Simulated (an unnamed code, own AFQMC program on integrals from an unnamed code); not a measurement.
# CHGe (doublet): AFQMC on the coupled-cluster ladder at scale of all distances = 1.515, cc-pVDZ, part 2 of 2

unnamed code, Gaussian basis, and an in-house AFQMC program on its integrals; all values are calculated; cc-pVDZ, frozen cores. Earlier steps stand in the parts before.

### 8 CCSD(T) on UHF

Contents of in.yaml:

```yaml
crystal:
  periodic: [false, false, false]
  atoms:
    - {symbol: Ge, position_ang: [0.000000, 0.000000, 0.121601]}
    - {symbol: C, position_ang: [0.000000, 0.000000, -2.578289]}
    - {symbol: H, position_ang: [0.000000, 0.000000, 2.456688]}
basis:
  gaussian: {orbitals: cc-pVDZ}
magnetization: {spin_polarized: true, initial_magnetization: 1}
correlation: {method: ccsd_t, electrons: outside_noble_gas, hamiltonian_folder: ham}
```

The run is started by

```sh
> dft run in.yaml --threads 1 --pin off --events-out ev --progress --plain --max-ram 1382MiB
```

Standard output, cut to the lines that bear on the results:

```text
Functional definition: HF
  name "HF"
  cite "Fock, Z. Phys. 61, 126 (1930) doi:10.1007/BF01340294"
  parent pbe
[...]
504 factors; integrals over basis functions are off by at most 1.3e-3 eV
[...]
mean field -57511.26774759 eV, -2113.5001071866 hartree, gradient 3.6e-6 eV, S^2 2.414907; 42 other end points of the search recorded, 0 dependent functions left out
determinant -57511.26774759 eV, -2113.5001071866 hartree, with singles and doubles -57515.60485005 eV, -2113.6594927620 hartree
determinant -57511.14802730 eV, -2113.4957075470 hartree, with singles and doubles -57515.55191135 eV, -2113.6575473009 hartree
determinant -57510.96968062 eV, -2113.4891534274 hartree, with singles and doubles -57515.36339137 eV, -2113.6506193195 hartree
determinant -57510.90536065 eV, -2113.4867897120 hartree, with singles and doubles -57514.80286926 eV, -2113.6300205118 hartree
[...]
determinant -57510.88849433 eV, -2113.4861698862 hartree, with singles and doubles -57515.28103323 eV, -2113.6475927135 hartree
determinant -57510.61090041 eV, -2113.4759684980 hartree, with singles and doubles -57515.23437825 eV, -2113.6458781745 hartree
determinant -57510.88037757 eV, -2113.4858716009 hartree, with singles and doubles -57515.68641410 eV, -2113.6624901857 hartree
determinant -57508.12840427 eV, -2113.3847384475 hartree, with singles and doubles -57515.17269376 eV, -2113.6436113114 hartree
15 core orbitals not correlated: weight in the atoms' cores, before any rotation towards them, 1.000 or more for the frozen orbitals, at most 0.000 for the correlated occupied ones
reference -57511.26774759 eV, -2113.5001071866 hartree; 5, 4 occupied and 26, 27 virtual orbitals, 504 factors
second order -2.99094730 eV of doubles, -0.00000000 eV of singles
cycle   1  -4.39282052 eV  change   -1.1e-6 eV  update   4.9e-6
perturbative correction -0.20306539 eV, -0.0074625153 hartree
Total energy: -57515.86363350 eV, -2113.6690028787 hartree
```

Wall time 25 s (1 thread of Intel Xeon 6975P-C (Granite Rapids), shared host).

From the report: ⟨S²⟩ of the determinant 2.415 (pure doublet: 0.75); correlation -4.5959 eV; T1 0.072; largest double amplitude 0.20. The determinant is far from a pure spin state, so its energy mixes those of several spin states (harmless only where they are near-degenerate, as at dissociation).

This run also writes the integrals to the folder ham.

### 9 CCSDT(Q) on UHF

in.yaml: that of step 8 with these lines changed.

```diff
@@ -9,2 +9,2 @@
 magnetization: {spin_polarized: true, initial_magnetization: 1}
-correlation: {method: ccsd_t, electrons: outside_noble_gas, hamiltonian_folder: ham}
+correlation: {method: ccsdt_q, electrons: outside_noble_gas}
```

Same command.

Standard output, cut to the lines that bear on the results:

```text
Functional definition: HF
  name "HF"
  cite "Fock, Z. Phys. 61, 126 (1930) doi:10.1007/BF01340294"
  parent pbe
[...]
857 factors; integrals over basis functions are off by at most 2.4e-7 eV
[...]
mean field -57511.26779361 eV, -2113.5001088776 hartree, gradient 2.1e-6 eV, S^2 2.414912; 40 other end points of the search recorded, 0 dependent functions left out
determinant -57511.26779361 eV, -2113.5001088776 hartree, with singles and doubles -57515.60489902 eV, -2113.6594945619 hartree
determinant -57511.14804627 eV, -2113.4957082440 hartree, with singles and doubles -57515.55195315 eV, -2113.6575488371 hartree
determinant -57510.96970078 eV, -2113.4891541684 hartree, with singles and doubles -57515.36343142 eV, -2113.6506207911 hartree
determinant -57510.90542394 eV, -2113.4867920380 hartree, with singles and doubles -57514.80293407 eV, -2113.6300228934 hartree
[...]
determinant -57510.61093560 eV, -2113.4759697913 hartree, with singles and doubles -57515.23442697 eV, -2113.6458799649 hartree
determinant -57510.88040646 eV, -2113.4858726626 hartree, with singles and doubles -57515.68645693 eV, -2113.6624917596 hartree
determinant -57508.12842643 eV, -2113.3847392617 hartree, with singles and doubles -57515.17274819 eV, -2113.6436133115 hartree
15 core orbitals not correlated: weight in the atoms' cores, before any rotation towards them, 1.000 or more for the frozen orbitals, at most 0.000 for the correlated occupied ones
reference -57511.26779361 eV, -2113.5001088776 hartree; 5, 4 occupied and 26, 27 virtual orbitals, 857 factors
second order -2.99095512 eV of doubles, -0.00000000 eV of singles
cycle   1  -3.69670808 eV  change   -7.1e-1 eV  update   9.5e-2
[...]
cycle  80  -4.76969227 eV  change   -1.7e-7 eV  update   2.2e-7
perturbative correction -0.04576459 eV, -0.0016818175 hartree
Total energy: -57516.08325046 eV, -2113.6770736531 hartree
```

Run time: 42 s. Hardware: 1 thread of Intel Xeon 6975P-C (Granite Rapids), shared host.

From the report: ⟨S²⟩ of the determinant 2.415 (pure doublet: 0.75); correlation -4.8155 eV; T1 0.105; largest double amplitude 0.32. The determinant is far from a pure spin state, so its energy mixes those of several spin states (harmless only where they are near-degenerate, as at dissociation).

### 10 Phaseless AFQMC, CISD trial on UHF

It reads the integrals that the CCSD(T) run on this determinant wrote.

The run is started by

```sh
> afqmc ham --method phaseless --trial cisd --walkers 60 --populations 1 --least-time 40 --time-step 0.005 --steps-per-block 50 --equilibration-blocks 40 --max-blocks 300 --target-error 0.00072 --factor-cut 1e-05 --start spin_pure --seed 7325 --release-times 0.24,0.51,0.99,1.62,2.4 --release-step 0.03 --release-every 4 --taylor-order 6
```

Standard output:

```text
orbitals 31  electrons 5 4  factors 207 of 504
reference energy -2113.50010719 Eh
CCSD correlation -0.16143335 Eh in 27 cycles, weight of the determinant in the CISD state 0.7555
energy of the start -2113.622939 Eh
 block  time / (1/Eh)  mean weight  energy / Eh
     1     0.250  0.9995  -2113.636321
     2     0.500  1.0006  -2113.641147
     3     0.750  0.9993  -2113.649355
     4     1.000  1.0014  -2113.654267
     5     1.250  1.0007  -2113.658892
     6     1.500  1.0003  -2113.659388
     7     1.750  1.0014  -2113.663261
     8     2.000  0.9984  -2113.668443
     9     2.250  0.9997  -2113.668638
    10     2.500  0.9983  -2113.671511
    13     3.250  0.9994  -2113.671515
    19     4.750  0.9991  -2113.674268
    25     6.250  0.9990  -2113.678288
    31     7.750  0.9993  -2113.672331
    37     9.250  1.0009  -2113.672769
    43    10.750  1.0003  -2113.684480
    49    12.250  0.9999  -2113.673121
    55    13.750  0.9994  -2113.665270
    61    15.250  1.0018  -2113.670321
    67    16.750  0.9999  -2113.680330
    73    18.250  1.0020  -2113.678857
    79    19.750  1.0036  -2113.673014
    85    21.250  0.9989  -2113.680734
    91    22.750  0.9914  -2113.688006
    97    24.250  1.0031  -2113.666915
   103    25.750  0.9990  -2113.664284
   109    27.250  1.0008  -2113.673861
   115    28.750  0.9992  -2113.679217
   121    30.250  0.9969  -2113.673996
   127    31.750  1.0012  -2113.669890
   133    33.250  0.9977  -2113.676364
   139    34.750  1.0013  -2113.678405
   145    36.250  1.0010  -2113.678720
   151    37.750  1.0015  -2113.675762
   157    39.250  1.0000  -2113.677047
   163    40.750  1.0004  -2113.673721
   169    42.250  1.0019  -2113.687413
   175    43.750  0.9998  -2113.673671
   181    45.250  0.9985  -2113.677334
   187    46.750  1.0016  -2113.670919
   193    48.250  1.0017  -2113.683091
   199    49.750  1.0014  -2113.674688
   205    51.250  0.9993  -2113.669507
   211    52.750  1.0015  -2113.679581
   217    54.250  1.0013  -2113.676004
   223    55.750  0.9994  -2113.672368
   229    57.250  0.9998  -2113.682409
   235    58.750  1.0024  -2113.667206
   241    60.250  1.0008  -2113.664588
   247    61.750  0.9993  -2113.679102
blocks merged  error / Eh  count
     1  0.000423  210
     2  0.000531  105
     4  0.000656  52
     8  0.000650  26
    16  0.000680  13
released: time / (1/Eh)  energy / Eh  error  mean overlap
  0.24  -2113.675043  0.000939  0.9985
  0.51  -2113.675347  0.000951  1.0044
  0.99  -2113.677542  0.001123  0.9951
  1.62  -2113.679302  0.001060  0.9689
  2.40  -2113.679134  0.001782  0.9509
energy -2113.675014 +/- 0.000656 Eh
```

Energy -57516.0272 ± 0.0178 eV. Caveats: constraint bias not in the error.

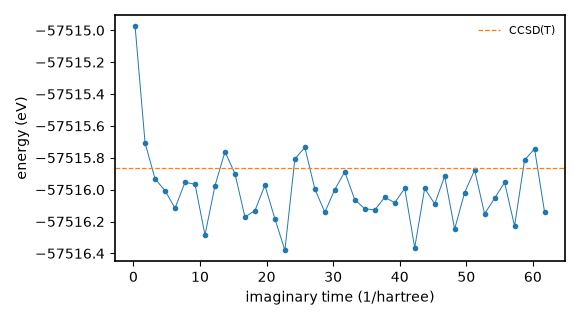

Block energies along the walk.

### 11 Phaseless AFQMC, CID trial on UHF (settings varied)

It reads the integrals that the CCSD(T) run on this determinant wrote.

The run is started by

```sh
> afqmc ham --method phaseless --trial cid --walkers 10 --populations 1 --least-time 40 --time-step 0.02 --steps-per-block 25 --equilibration-blocks 20 --max-blocks 120 --target-error 0.00144 --factor-cut 0.0001 --start spin_pure --seed 5715 --taylor-order 4
```

Standard output:

```text
orbitals 31  electrons 5 4  factors 171 of 504
reference energy -2113.50010719 Eh
CCSD correlation -0.16143171 Eh in 27 cycles, weight of the determinant in the CISD state 0.7555
energy of the start -2113.714864 Eh
 block  time / (1/Eh)  mean weight  energy / Eh
     1     0.500  1.0100  -2113.698885
     2     1.000  0.9755  -2113.690289
     3     1.500  0.9885  -2113.685517
     4     2.000  0.9873  -2113.663869
     5     2.500  0.9768  -2113.659369
     6     3.000  1.0064  -2113.659742
     7     3.500  1.0129  -2113.665968
     8     4.000  0.9872  -2113.656148
     9     4.500  0.9744  -2113.674190
    10     5.000  0.9948  -2113.678343
    13     6.500  1.0078  -2113.665960
    16     8.000  1.0133  -2113.680258
    19     9.500  1.0109  -2113.698896
    22    11.000  0.9898  -2113.684383
    25    12.500  0.9999  -2113.693941
    28    14.000  1.0180  -2113.679448
    31    15.500  1.0066  -2113.689489
    34    17.000  0.9947  -2113.681404
    37    18.500  0.9998  -2113.705833
    40    20.000  0.9948  -2113.668654
    43    21.500  1.0097  -2113.693258
    46    23.000  1.0029  -2113.651767
    49    24.500  1.0079  -2113.673166
    52    26.000  0.9984  -2113.687916
    55    27.500  0.9982  -2113.705094
    58    29.000  0.9927  -2113.690470
    61    30.500  1.0255  -2113.697641
    64    32.000  1.0003  -2113.681440
    67    33.500  0.9900  -2113.667123
    70    35.000  0.9997  -2113.690175
    73    36.500  0.9958  -2113.651764
    76    38.000  1.0172  -2113.690157
    79    39.500  1.0237  -2113.667907
    82    41.000  1.0068  -2113.698307
    85    42.500  0.9919  -2113.689107
    88    44.000  0.9960  -2113.680425
    91    45.500  1.0106  -2113.663132
    94    47.000  1.0016  -2113.695868
    97    48.500  1.0008  -2113.680626
   100    50.000  0.9864  -2113.684784
   103    51.500  0.9988  -2113.667324
   106    53.000  0.9841  -2113.685981
   109    54.500  0.9898  -2113.714463
   112    56.000  1.0211  -2113.690697
   115    57.500  1.0110  -2113.667067
   118    59.000  1.0102  -2113.728890
   121    60.500  1.0037  -2113.707090
   124    62.000  1.0069  -2113.668127
   127    63.500  0.9957  -2113.664073
   130    65.000  0.9964  -2113.678600
   133    66.500  1.0131  -2113.698373
   136    68.000  0.9500  -2113.660503
   139    69.500  1.0181  -2113.700757
blocks merged  error / Eh  count
     1  0.001651  120
     2  0.001843  60
     4  0.002107  30
     8  0.002309  15
energy -2113.685201 +/- 0.002107 Eh
```

Energy -57516.3044 ± 0.0573 eV. Caveats: constraint bias not in the error.

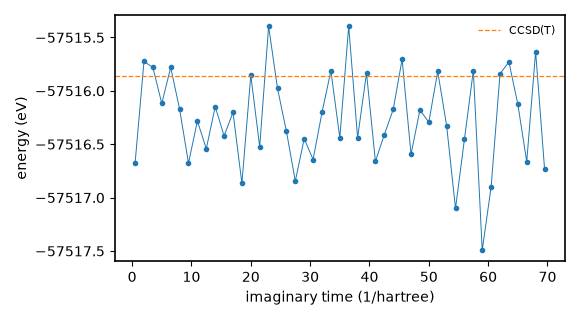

Block energies along the walk.

### 12 AFQMC on the ladder

On the UHF determinant, counted from CCSDT(Q) (a yardstick, not exact):

| level | energy (eV) | from CCSDT(Q) (meV) | statistical error (meV) |
| --- | --- | --- | --- |
| HF | -57511.2677 | +4815.5 |  |
| MP2 | -57514.2587 | +1824.6 |  |
| CCSD | -57515.6606 | +422.7 |  |
| CCSD(T) | -57515.8636 | +219.6 |  |
| CCSDT(Q) | -57516.0833 | 0.0 |  |
| Phaseless AFQMC, CISD trial, step 0.005, 60 walkers | -57516.0272 | +56.0 | 17.8 |
| Phaseless AFQMC, CID trial, step 0.02, 10 walkers | -57516.3044 | -221.1 | 57.3 |

The functionals' totals stand on their own zeros and serve differences with other points: PBE -57550.923 eV; r2SCAN -57559.863 eV; PBE0 -57552.165 eV; B3LYP -57562.228 eV; wB97M-V -57556.949 eV; B2PLYP -57548.194 eV.

### 13 Summary of results

The summary covers parts 1 to 2.

| quantity | value |
| --- | --- |
| CCSD(T) on UHF from CCSDT(Q) | +219.6 meV |
| Phaseless AFQMC, CISD trial on UHF from CCSDT(Q) | +56.0 ± 17.8 meV |

On UHF the phaseless walk with the CISD trial lies +56.0 meV from CCSDT(Q), 3 times its error bar. Error bars are statistical and leave out the constraint, the time step and what remains of the start.
